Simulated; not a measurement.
# Relaxation around N on the O site in HfO₂

N on the O site in HfO₂, a crystal with space group P2₁/c: neutral, in a supercell of 96 atoms whose total spin moment was set to 1 μB. The atoms were relaxed with r²SCAN.

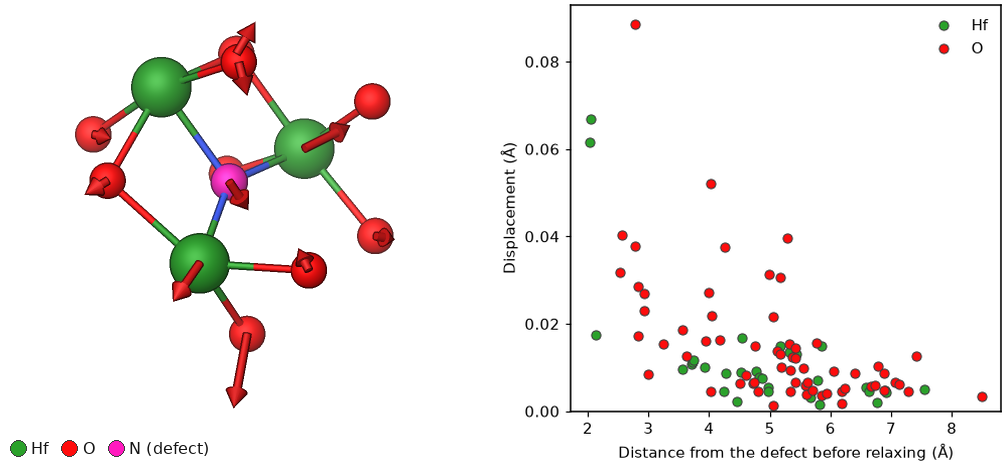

Left: the surroundings of the defect before relaxing, with arrows 17 times as long as the displacements. Right: how far each other atom moves.

The nearest neighbours of the N atom are three Hf. Their distance from it grows from 2.08 to 2.13 Å on average. The largest displacement of another atom is 0.09 Å; beyond 5.1 Å, half the shortest distance between a defect and its periodic image, no atom moves by more than 0.04 Å.

Cost of the run (relaxation of atoms, r2SCAN, spin-polarised, Hf32NO63, 96 atoms, k-mesh 1×1×1, cutoff 500 eV): 30 s of wall time on 1 × NVIDIA H100 80GB HBM3 with 6 threads of AMD EPYC 7R13 (Zen 3), shared host.
